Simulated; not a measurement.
# C₃H₄AlF: single points with varied inputs

Aim: run C₃H₄AlF under a spread of inputs, and see what each costs and gives.

The runs use an electronic-structure code, Gaussian basis; the settings change from run to run.

**1. The molecule**

The structure was relaxed beforehand with PBE0-D4 in a triple-zeta def2 set.

SMILES `FC[C]1=[CH][AlH]1`, 9 atoms, charge 0, spin multiplicity 1.

Atoms are counted from 1 here; the program's logs count them from 0.

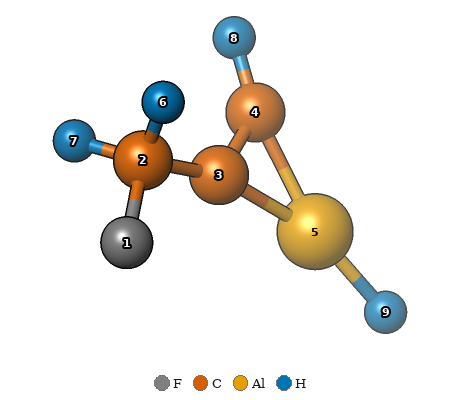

The structure; fluorine grey, carbon orange, aluminium amber, hydrogen blue; atoms are numbered from 1 in the order of the file.

**2. B2GP-PLYP/ANO-RCC-VTZP**

This run has a point charge of -1.00 e beside it.

in.yaml reads:

```yaml
crystal:
  periodic: [false, false, false]
  atoms:
    - {symbol: F, position_ang: [0.821260, 1.103665, -1.886719]}
    - {symbol: C, position_ang: [0.933234, 0.031945, -1.017958]}
    - {symbol: C, position_ang: [-0.092256, 0.067732, 0.040244]}
    - {symbol: C, position_ang: [-0.321398, -0.800087, 1.074570]}
    - {symbol: Al, position_ang: [-1.530776, 0.596766, 1.089405]}
    - {symbol: H, position_ang: [1.938599, 0.064825, -0.582109]}
    - {symbol: H, position_ang: [0.843222, -0.884756, -1.612370]}
    - {symbol: H, position_ang: [0.230895, -1.708446, 1.314065]}
    - {symbol: H, position_ang: [-2.734379, 1.481955, 1.563671]}
basis:
  gaussian: {orbitals: ANO-RCC-VTZP, point_charges: [{charge: -1.00, position_ang: [4.769, 0.711, 0.717]}]}
hamiltonian: {xc: {name: B2GP-PLYP}}
output: {forces: true}
```

Started as:

```
$ dft run in.yaml --threads 2 --pin off --events-out ev --progress --plain --max-ram 4352MiB
```

The log of the run (excerpt; [...] marks lines left out):

```text
Functional definition: B2GP-PLYP
  name "B2GP-PLYP"
  cite "Karton, Tarnopolsky, Lamère, Schatz & Martin, J. Phys. Chem. A 112, 12868 (2008) doi:10.1021/jp801805p"
  cite "Becke, Phys. Rev. A 38, 3098 (1988) doi:10.1103/PhysRevA.38.3098"
  cite "Lee, Yang & Parr, Phys. Rev. B 37, 785 (1988) doi:10.1103/PhysRevB.37.785"
[...]
1266 factors; integrals over basis functions are off by at most 1.0e-3 eV
[...]
mean field -12487.45583481 eV, -458.9055376279 hartree, gradient 3.1e-6 eV, S^2 0.000000; 0 other end points of the search recorded, 0 dependent functions left out
9 core orbitals not correlated: weight in the atoms' cores, before any rotation towards them, 1.000 or more for the frozen orbitals, at most 0.000 for the correlated occupied ones
reference -12487.45598664 eV, -458.9055432075 hartree; 13, 13 occupied and 188, 188 virtual orbitals, 1266 factors
second order -25.14178251 eV of doubles, -0.00000000 eV of singles
[...]
Total energy: -12496.50702835 eV, -459.2381628551 hartree
Relativity: scalar
Atom 0 at     0.821260     1.103665    -1.886719 Å, force    -0.204771     0.218958    -0.242922 eV/Å
Atom 1 at     0.933234     0.031945    -1.017958 Å, force     0.599770    -0.408785     0.262535 eV/Å
Atom 2 at    -0.092256     0.067732     0.040244 Å, force    -0.126181     0.171686    -0.233477 eV/Å
Atom 3 at    -0.321398    -0.800087     1.074570 Å, force    -0.044408    -0.392140     0.221378 eV/Å
Atom 4 at    -1.530776     0.596766     1.089405 Å, force     0.050254     0.125994     0.049668 eV/Å
Atom 5 at     1.938599     0.064825    -0.582109 Å, force    -0.097319     0.056560    -0.025395 eV/Å
Atom 6 at     0.843222    -0.884756    -1.612370 Å, force    -0.031514     0.168072     0.074949 eV/Å
Atom 7 at     0.230895    -1.708446     1.314065 Å, force    -0.042269     0.197281    -0.043410 eV/Å
Atom 8 at    -2.734379     1.481955     1.563671 Å, force     0.039962    -0.072615    -0.022316 eV/Å
Dipole moment:     0.179961    -0.176536     0.297217 e Å
```

Wall time 51 s (2 threads of Intel Xeon at 2.70GHz, shared host); peak memory 0.77 GiB.

Largest force 0.772 eV/Å, dipole 1.87 D.

**3. MP2/STO-3G**

Options: the search for lower states set to full.

Changes to in.yaml since step 2:

```diff
@@ -13,4 +13,5 @@
 basis:
-  gaussian: {orbitals: ANO-RCC-VTZP, point_charges: [{charge: -1.00, position_ang: [4.769, 0.711, 0.717]}]}
-hamiltonian: {xc: {name: B2GP-PLYP}}
-output: {forces: true}
+  gaussian: {orbitals: STO-3G}
+hamiltonian: {xc: {name: HF}}
+correlation: {method: mp2}
+scf: {lower_state_search: full}
```

Same command.

The log of the run:

```text
Functional definition: HF
  name "HF"
  cite "Fock, Z. Phys. 61, 126 (1930) doi:10.1007/BF01340294"
  parent pbe
  exchange = exact_x
  correlation = 0
434 factors; integrals over basis functions are off by at most 6.6e-5 eV
mean field evaluation 1: about -12282.1432 eV, gradient 2.6e1 eV
mean field evaluation 2: about -12282.3132 eV, gradient 2.6e1 eV
mean field evaluation 4: about -12285.1071 eV, gradient 2.8e0 eV
mean field evaluation 8: about -12285.1383 eV, gradient 1.5e-4 eV
mean field -12285.13832975 eV, -451.4705064524 hartree, gradient 1.3e-6 eV, S^2 0.000000; 0 other end points of the search recorded, 0 dependent functions left out; unrestricted orbitals would lower it
9 core orbitals not correlated: weight in the atoms' cores, before any rotation towards them, 0.999 or more for the frozen orbitals, at most 0.000 for the correlated occupied ones
reference -12285.13832975 eV, -451.4705064524 hartree; 13, 13 occupied and 11, 11 virtual orbitals, 434 factors
second order -6.11926276 eV of doubles, -0.00000000 eV of singles
Total energy: -12291.25759251 eV, -451.6953852111 hartree
```

It took 0.41 s on 2 threads of Intel Xeon at 2.70GHz, shared host.

**4. SPW92/6-31G**

Options: high accuracy.

Changes to in.yaml since step 3:

```diff
@@ -13,5 +13,5 @@
 basis:
-  gaussian: {orbitals: STO-3G}
-hamiltonian: {xc: {name: HF}}
-correlation: {method: mp2}
-scf: {lower_state_search: full}
+  gaussian: {orbitals: 6-31G}
+hamiltonian: {xc: {name: SPW92}}
+accuracy: high
+output: {forces: true}
```

Same command.

The log of the run (excerpt; [...] marks lines left out):

```text
Functional definition: SPW92
  name "SPW92"
  cite "Dirac, Proc. Camb. Phil. Soc. 26, 376 (1930) doi:10.1017/S0305004100016108"
  cite "Slater, Phys. Rev. 81, 385 (1951) doi:10.1103/PhysRev.81.385"
  cite "Perdew & Wang, Phys. Rev. B 45, 13244 (1992) doi:10.1103/PhysRevB.45.13244"
[...]
1439 factors; integrals over basis functions are off by at most 4.2e-9 eV
[...]
mean field -12409.16442872 eV, -456.0283815217 hartree, gradient 6.2e-8 eV, S^2 0.000000; 0 other end points of the search recorded, 0 dependent functions left out
[...]
reference -12409.16443244 eV, -456.0283816583 hartree; 22, 22 occupied and 35, 35 virtual orbitals, 1439 factors
Total energy: -12409.16443244 eV, -456.0283816583 hartree
Atom 0 at     0.821260     1.103665    -1.886719 Å, force    -0.161881     1.178802    -0.913086 eV/Å
Atom 1 at     0.933234     0.031945    -1.017958 Å, force    -0.501706    -0.344888     0.852322 eV/Å
Atom 2 at    -0.092256     0.067732     0.040244 Å, force     0.930635    -0.099833    -0.899335 eV/Å
Atom 3 at    -0.321398    -0.800087     1.074570 Å, force     0.317184    -0.586742     0.198368 eV/Å
Atom 4 at    -1.530776     0.596766     1.089405 Å, force    -0.829832     0.615220     0.322456 eV/Å
Atom 5 at     1.938599     0.064825    -0.582109 Å, force     0.441726    -0.105952     0.292026 eV/Å
Atom 6 at     0.843222    -0.884756    -1.612370 Å, force    -0.032490    -0.516902    -0.153798 eV/Å
Atom 7 at     0.230895    -1.708446     1.314065 Å, force     0.072386    -0.316906     0.211556 eV/Å
Atom 8 at    -2.734379     1.481955     1.563671 Å, force    -0.236020     0.177201     0.089492 eV/Å
Dipole moment:    -0.008659    -0.250305     0.240799 e Å
```

Wall time 4.1 s (2 threads of Intel Xeon at 2.70GHz, shared host).

Largest force 1.500 eV/Å, dipole 1.67 D.

**5. wB97/def2-mTZVP**

Options: finite nuclei.

Changes to in.yaml since step 4:

```diff
@@ -13,5 +13,4 @@
 basis:
-  gaussian: {orbitals: 6-31G}
-hamiltonian: {xc: {name: SPW92}}
-accuracy: high
+  gaussian: {orbitals: def2-mTZVP, nuclear_model: gaussian}
+hamiltonian: {xc: {name: wB97}}
 output: {forces: true}
```

Same command.

The log of the run (excerpt; [...] marks lines left out):

```text
Functional definition: wB97
  name "wB97"
  cite "Chai & Head-Gordon, J. Chem. Phys. 128, 084106 (2008) doi:10.1063/1.2834918"
  cite "Becke, J. Chem. Phys. 107, 8554 (1997) doi:10.1063/1.475007"
[...]
  # The coefficients of nought are those of the uniform gas.
[...]
      + integral(e_c_pw_opposite_spin*poly(b97_u_opposite, 1, cos1, cos2, cos3, cos4))
1102 factors; their error is unknown
350 factors; integrals over basis functions are off by at most 1.4e-5 eV
[...]
mean field -12488.18855244 eV, -458.9324645038 hartree, gradient 5.5e-5 eV, S^2 0.000000; 0 other end points of the search recorded, 0 dependent functions left out
[...]
reference -12488.18854099 eV, -458.9324640831 hartree; 22, 22 occupied and 88, 88 virtual orbitals, 1102 factors
Total energy: -12488.18854099 eV, -458.9324640831 hartree
Atom 0 at     0.821260     1.103665    -1.886719 Å, force    -0.058876     0.453513    -0.354995 eV/Å
Atom 1 at     0.933234     0.031945    -1.017958 Å, force     0.294303    -0.501557     0.149615 eV/Å
Atom 2 at    -0.092256     0.067732     0.040244 Å, force    -0.321345     0.094453     0.255387 eV/Å
Atom 3 at    -0.321398    -0.800087     1.074570 Å, force    -0.066162     0.063531     0.013402 eV/Å
Atom 4 at    -1.530776     0.596766     1.089405 Å, force     0.060250    -0.028792    -0.038522 eV/Å
Atom 5 at     1.938599     0.064825    -0.582109 Å, force    -0.000718    -0.000661    -0.001551 eV/Å
Atom 6 at     0.843222    -0.884756    -1.612370 Å, force     0.000942     0.000836     0.000040 eV/Å
Atom 7 at     0.230895    -1.708446     1.314065 Å, force     0.029334    -0.029772    -0.004114 eV/Å
Atom 8 at    -2.734379     1.481955     1.563671 Å, force     0.062272    -0.051551    -0.019262 eV/Å
Dipole moment:    -0.156254    -0.176964     0.331117 e Å
```

Wall time 7.5 s (2 threads of Intel Xeon at 2.70GHz, shared host).

Largest force 0.600 eV/Å, dipole 1.95 D.

**6. B3LYP5/cc-pVTZ**

Set apart from the defaults: coordinates scaled by 0.92, density fitting with def2-universal-jkfit.

in.yaml reads:

```yaml
crystal:
  periodic: [false, false, false]
  atoms:
    - {symbol: F, position_ang: [0.755559, 1.015372, -1.735782]}
    - {symbol: C, position_ang: [0.858576, 0.029390, -0.936522]}
    - {symbol: C, position_ang: [-0.084876, 0.062313, 0.037025]}
    - {symbol: C, position_ang: [-0.295686, -0.736080, 0.988605]}
    - {symbol: Al, position_ang: [-1.408314, 0.549025, 1.002253]}
    - {symbol: H, position_ang: [1.783511, 0.059639, -0.535540]}
    - {symbol: H, position_ang: [0.775764, -0.813975, -1.483380]}
    - {symbol: H, position_ang: [0.212423, -1.571770, 1.208940]}
    - {symbol: H, position_ang: [-2.515629, 1.363398, 1.438577]}
basis:
  gaussian: {orbitals: cc-pVTZ, fitting: {mean_field: def2-universal-jkfit}}
hamiltonian: {xc: {name: B3LYP5}}
output: {forces: true}
```

Same command.

The log of the run (excerpt; [...] marks lines left out):

```text
Functional definition: B3LYP5
  name "B3LYP5"
  cite "Stephens, Devlin, Chabalowski & Frisch, J. Phys. Chem. 98, 11623 (1994) doi:10.1021/j100096a001"
  cite "Becke, Phys. Rev. A 38, 3098 (1988) doi:10.1103/PhysRevA.38.3098"
  cite "Lee, Yang & Parr, Phys. Rev. B 37, 785 (1988) doi:10.1103/PhysRevB.37.785"
  cite "Vosko, Wilk & Nusair, Can. J. Phys. 58, 1200 (1980) doi:10.1139/p80-159"
[...]
502 factors; integrals over basis functions are off by at most 1.0e0 eV
[...]
mean field -12483.94350547 eV, -458.7764619054 hartree, gradient 1.2e-5 eV, S^2 0.000000; 0 other end points of the search recorded, 0 dependent functions left out
[...]
reference -12483.94376778 eV, -458.7764715449 hartree; 22, 22 occupied and 188, 188 virtual orbitals, 502 factors
Total energy: -12483.94376778 eV, -458.7764715449 hartree
Atom 0 at     0.755559     1.015372    -1.735782 Å, force    -0.324923     5.193294    -4.440876 eV/Å
Atom 1 at     0.858576     0.029390    -0.936522 Å, force     0.902897    -1.191556     0.136039 eV/Å
Atom 2 at    -0.084876     0.062313     0.037025 Å, force     0.392240     2.811511    -2.975655 eV/Å
Atom 3 at    -0.295686    -0.736080     0.988605 Å, force    -0.615021    -4.161286     4.447007 eV/Å
Atom 4 at    -1.408314     0.549025     1.002253 Å, force    -3.817612     2.735310     1.571408 eV/Å
Atom 5 at     1.783511     0.059639    -0.535540 Å, force     3.520533    -0.212206     1.598780 eV/Å
Atom 6 at     0.775764    -0.813975    -1.483380 Å, force    -0.151710    -3.395674    -1.856376 eV/Å
Atom 7 at     0.212423    -1.571770     1.208940 Å, force     1.847783    -3.074978     0.833646 eV/Å
Atom 8 at    -2.515629     1.363398     1.438577 Å, force    -1.754187     1.295585     0.686027 eV/Å
Dipole moment:    -0.051597    -0.145163     0.189893 e Å
```

Run time: 3.5 s. Hardware: 2 threads of Intel Xeon at 2.70GHz, shared host.

Largest force 6.841 eV/Å, dipole 1.17 D.

(Continued in part 2 of 2.)
